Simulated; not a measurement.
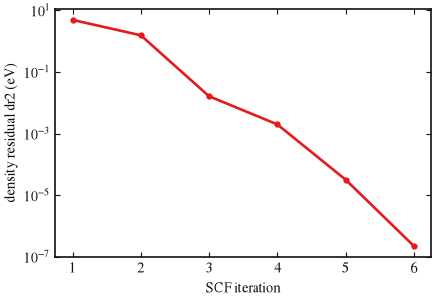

The plot shows the SCF iterations of a calculation: density residual dr2.

WC (2 atoms in the cell), run with an electronic-structure code.

```
crystal:
  lattice:
    - [2.840445393, 0.0, 0.0]
    - [-1.4202226965, 2.5100998657, 0.0]
    - [0.0, 0.0, 2.827611904]
  atoms:
    - { symbol: W, position: [0.0, 0.0, 0.0] }
    - { symbol: C, position: [0.6666666667, 0.3333333333, 0.5] }
basis:
  ecutwfc: 420
kpoints:
  mp_grid: { grid: [24, 24, 22] }
hamiltonian:
  xc: rpbe
  pseudopotentials: { kind: paw_fr }
scf:
  occupations: { method: gaussian, width: 0.15 }
  n_extra_bands: 2
output:
  forces: true
  eigenvalues: true
  stress: true
magnetization:
  noncollinear: true
  spin_orbit: true
```

Launched with:
```bash
dft run input.yaml --threads 1 --pin off --max-ram 2560MiB --backend cpu --events-out ev --progress --plain --runs-dir out
```

Was self-consistency reached?

It was still iterating, at step 6, when the time limit ended it. The residual goes from 5 at the first step to 2.3 × 10⁻⁷ at the last.

Timing: the run behind this (2 atoms in its input) was stopped at its time limit after 2.7 min of wall time on one thread of Arm Neoverse V2, with a peak memory of 1.5 GiB. The host was shared with other jobs. The program was a development build.
